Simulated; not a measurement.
# Phonons of BP

BP in the cubic space group F4̄3m, with a = 4.493 Å. The phonons were computed with LDA by linear response on a 4 × 4 × 4 mesh of wavevectors (a plane-wave cutoff of 1034 eV and 8 × 8 × 8 k-points). Acoustic and optical branches have colours of their own. The density of states beside it is slightly smoothed.

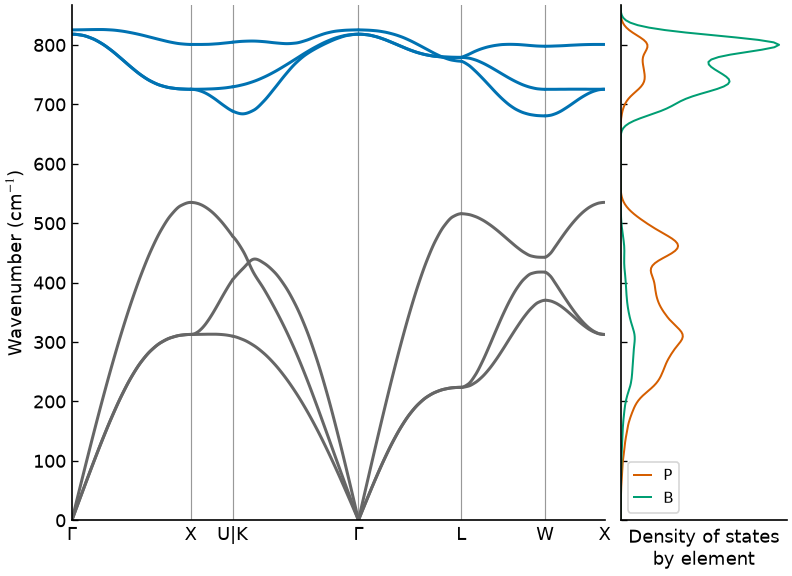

Six branches are drawn, three for each of the two atoms of the primitive cell. A gap from 535 to 680 cm⁻¹ parts the acoustic from the optical branches. Under the gap P carries about 85 % of the kinetic energy, over it B carries about 85 %. The density of states peaks near 800 cm⁻¹; half of all modes lie below 535 cm⁻¹. The slopes of the acoustic branches next to Γ give speeds of sound towards X of 7.3 km/s for the two transverse waves and 10.9 km/s for the longitudinal one. Along Γ–X, for example, the two lowest branches coincide: they are the transverse acoustic pair, which reaches 313 cm⁻¹ at X. At 300 K the thermal energy kT corresponds to 209 cm⁻¹; the harmonic heat capacity then reaches 58 % of the classical 3R per mole of atoms. The zero-point energy comes to 102 meV per atom.

Run time: 3.5 min on 2 threads of Arm Neoverse N1, shared host (DFPT phonons, LDA, BP, 2 atoms, k-mesh 8×8×8, cutoff 1034 eV, q-mesh 4×4×4).
